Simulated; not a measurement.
# Zone-centre vibrations of AlN

AlN in the hexagonal space group P6₃mc, with a = 3.129 Å and c = 5.015 Å. The modes were computed with PBE by linear response (a plane-wave cutoff of 1143 eV and 9 × 9 × 4 k-points), at the computed lattice constants. Each line is drawn with a width of 8 cm⁻¹, chosen for the plot; the lines are those of transverse modes, and the longitudinal ones of polar modes lie higher.

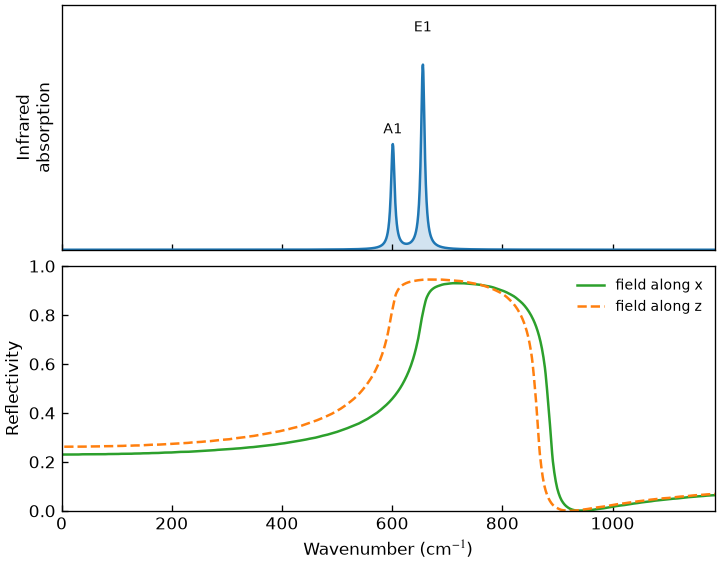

## Read from the plot

1. At which wavenumber is the strongest infrared line?
2. How many lines does the infrared spectrum show, counting those above 3 % of the strongest?

## Answers

1. 655.8 cm⁻¹.
2. Two, although there are 9 optical modes at the zone centre.

| frequency (cm⁻¹) | modes | infrared (strongest = 100) |
| --- | --- | --- |
| 237.6 | 2 | 0 |
| 536.9 | 1 | 0 |
| 601.3 | 1 | 57 |
| 644.0 | 2 | 0 |
| 655.8 | 2 | 100 |
| 710.0 | 1 | 0 |

With the field along x more than 80 % of the light is reflected from about 655 to 850 cm⁻¹: the reststrahlen band. The reflectivity treats each mode as an oscillator whose damping is assumed to be 2 % of its frequency.

The run (DFPT phonons, PBE, AlN, 4 atoms, k-mesh 9×9×4, cutoff 1142.9 eV) took 2.6 min on 4 threads of Arm Neoverse N1, overloaded host.
